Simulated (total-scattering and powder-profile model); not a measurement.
# What X-rays and neutrons weigh differently in TiOF₂

TiOF₂, tetragonal, space group P4₂/mmc (No. 131), a = 3.805 Å and c = 7.894 Å (computed by DFT). Both functions were computed from this structure, cut at Q = 30 Å⁻¹.

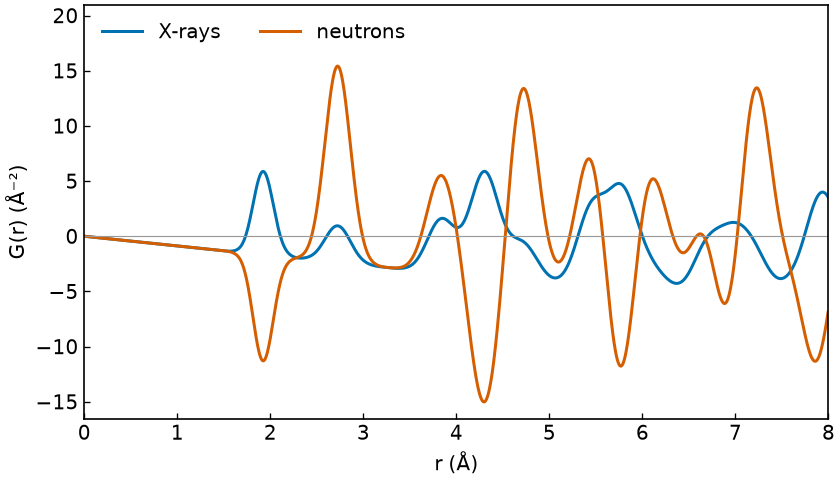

Every pair of atoms contributes at the same distance to both curves, but not with the same weight, since it counts by the product of what both atoms scatter. Ti–F pairs, nearest at 1.90 Å, have a weight of 1.38 with X-rays and −1.66 with neutrons (1 would be a pair of average scatterers). With a negative weight such pairs lower the curve where they lie. X-rays weigh atoms by their electrons (Ti 22, F 9 and O 8), neutrons by nuclear scattering lengths (Ti −3.4 fm, F 5.7 fm and O 5.8 fm). The run says nothing on whether this crystal structure is the stable one.
